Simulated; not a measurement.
## Geometry relaxation of HCl

System: HCl.
Method: RKS PBE0-D4/def2-TZVP.

Figures and captions count atoms from 1; the log counts them from 0 in places.

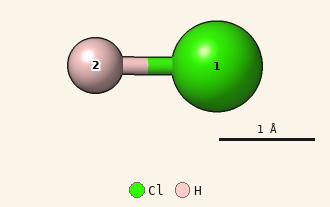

Fig. 1: The starting structure (ball-and-stick view, seen on its broad side; atoms are numbered from 1 in the order of the input). Bond lengths as drawn: Cl–H 1.28 Å.

Results in brief

- outcome: converged
- total energy: −12535.3211 eV
- mean-field energy: −12535.3165 eV
- dispersion energy: −0.0046 eV
- SCF solution under orbital rotations: stable
- largest force (length of the vector) at the end: under 0.001 eV/Å
- dipole moment: 1.26 D
- hardware: 4 threads of Arm Neoverse V1, 23 GiB of memory available, shared host
- wall time: 0.55 s (CPU time 1.4 s)
- peak memory: 0.48 GiB

Input
```yaml
crystal:
  periodic: [false, false, false]
  atoms:
    - {symbol: Cl, position_ang: [1.990989, -1.008071, 0.280350]}
    - {symbol: H, position_ang: [2.543358, -0.103301, 1.000352]}
basis:
  gaussian: {orbitals: def2-TZVP}
hamiltonian: {xc: pbe0, dispersion: d4}
relax: {f_tol: 0.005, max_steps: 200}
```

Launch command:
```bash
dft run in.yaml --threads 4 --pin off --events-out ev --progress --plain --max-ram 9574MiB
```

Output
```
Functional definition: PBE0
  name "PBE0"
  cite "Adamo & Barone, J. Chem. Phys. 110, 6158 (1999) doi:10.1063/1.478522"
  cite "Perdew, Burke & Ernzerhof, Phys. Rev. Lett. 77, 3865 (1996) doi:10.1103/PhysRevLett.77.3865"
  parent pbe
  parameter a = 0.25
  parameter kappa = 0.804
  parameter beta = 0.06672455060314922
  exchange = (1 - a)*pbe_x(kappa = kappa, mu = beta*pi^2/3) + a*exact_x
  correlation = pbe_c(beta = beta)
312 factors; their error is unknown
mean field evaluation 1: about -12535.0599 eV, gradient 9.4e0 eV
mean field evaluation 2: about -12535.1416 eV, gradient 8.7e0 eV
mean field evaluation 4: about -12535.2777 eV, gradient 2.2e-1 eV
mean field evaluation 8: about -12535.3163 eV, gradient 5.6e-4 eV
mean field -12535.31634876 eV, -460.6643790745 hartree, gradient 4.2e-5 eV, S^2 0.000000; 0 other end points of the search recorded, 0 dependent functions left out
the calculation of the forces begins
reference -12535.31636412 eV, -460.6643796389 hartree; 9, 9 occupied and 34, 34 virtual orbitals, 312 factors
relax step   1: F+E_penalty+E_count = -12535.32092872 eV  Δ(F+E_penalty+E_count) = +0.000e0 eV  max|allowed force component| = 5.865e-2 eV/Å  Δτ_max = 0.0000 Å  (21 SCF iters, accepted)
these checks for a lower state are left out or cut short: starts, cluster_reference, orbital_swaps, neighbouring_geometries, increment
312 factors; their error is unknown
mean field evaluation 16: about -12535.3164 eV, gradient 9.6e-5 eV
mean field -12535.31643981 eV, -460.6643824204 hartree, gradient 6.2e-6 eV, S^2 0.000000; 0 other end points of the search recorded, 0 dependent functions left out
the calculation of the forces begins
reference -12535.31645516 eV, -460.6643829845 hartree; 9, 9 occupied and 34, 34 virtual orbitals, 312 factors
relax step   2: F+E_penalty+E_count = -12535.32101855 eV  Δ(F+E_penalty+E_count) = -8.983e-5 eV  max|allowed force component| = 2.390e-2 eV/Å  Δτ_max = 0.0008 Å  (19 SCF iters, accepted)
these checks for a lower state are left out or cut short: starts, cluster_reference, orbital_swaps, neighbouring_geometries, increment
312 factors; their error is unknown
mean field -12535.31645841 eV, -460.6643831039 hartree, gradient 6.6e-5 eV, S^2 0.000000; 0 other end points of the search recorded, 0 dependent functions left out
the calculation of the forces begins
reference -12535.31647375 eV, -460.6643836678 hartree; 9, 9 occupied and 34, 34 virtual orbitals, 312 factors
relax step   3: F+E_penalty+E_count = -12535.32103631 eV  Δ(F+E_penalty+E_count) = -1.776e-5 eV  max|allowed force component| = 9.867e-5 eV/Å  Δτ_max = 0.0005 Å  (17 SCF iters, accepted)
312 factors; their error is unknown
mean field evaluation 32: about -12535.3165 eV, gradient 8.5e-2 eV
```

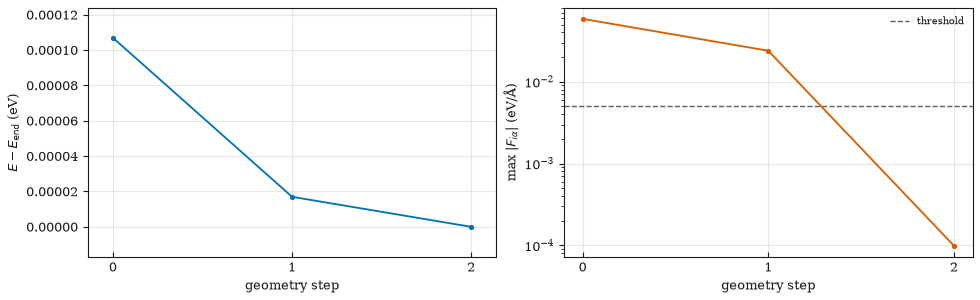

Fig. 2: Progress of the relaxation, step by step (the first geometry is step 0 here and step 1 in the log). After 2 geometry steps the energy has fallen by next to nothing (0.0 eV). The largest force component goes from 0.059 to under 0.0001 eV/Å. No atom moves by more than 0.005 Å after the best rigid fit.

```
mean field -12535.31645841 eV, -460.6643831039 hartree, gradient 6.6e-5 eV, S^2 0.000000; 1 other end points of the search recorded, 0 dependent functions left out
the calculation of the forces begins
reference -12535.31647375 eV, -460.6643836678 hartree; 9, 9 occupied and 34, 34 virtual orbitals, 312 factors
Total energy: -12535.32105166 eV, -460.6645519027 hartree
Atom 0 at     1.991547    -1.007157     0.281077 Å, force    -0.000060    -0.000099    -0.000079 eV/Å
Atom 1 at     2.542800    -0.104215     0.999625 Å, force     0.000060     0.000099     0.000079 eV/Å
Dipole moment:     0.113199     0.185418     0.147553 e Å
```

Trajectory as extended XYZ (Å, eV, eV/Å), 3 frames, from step=1 to step=3
```
2
Properties=species:S:1:pos:R:3:forces:R:3 step=1 energy=-12535.32093
Cl    1.9910   -1.0081    0.2803    0.0358   0.0587   0.0467
H     2.5434   -0.1033    1.0004   -0.0358  -0.0587  -0.0467
2
Properties=species:S:1:pos:R:3:forces:R:3 step=2 energy=-12535.32102
Cl    1.9913   -1.0075    0.2808    0.0146   0.0239   0.0190
H     2.5430   -0.1038    0.9999   -0.0146  -0.0239  -0.0190
2
Properties=species:S:1:pos:R:3:forces:R:3 step=3 energy=-12535.32104
Cl    1.9915   -1.0072    0.2811   -0.0001  -0.0001  -0.0001
H     2.5428   -0.1042    0.9996    0.0001   0.0001   0.0001
```

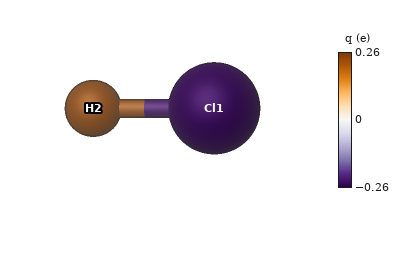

Fig. 3: Mulliken charges, as the colour of each atom (ball-and-stick view, seen on its broad side; atoms are numbered from 1 in the order of the input). By element: Cl −0.25 and H +0.25 e.
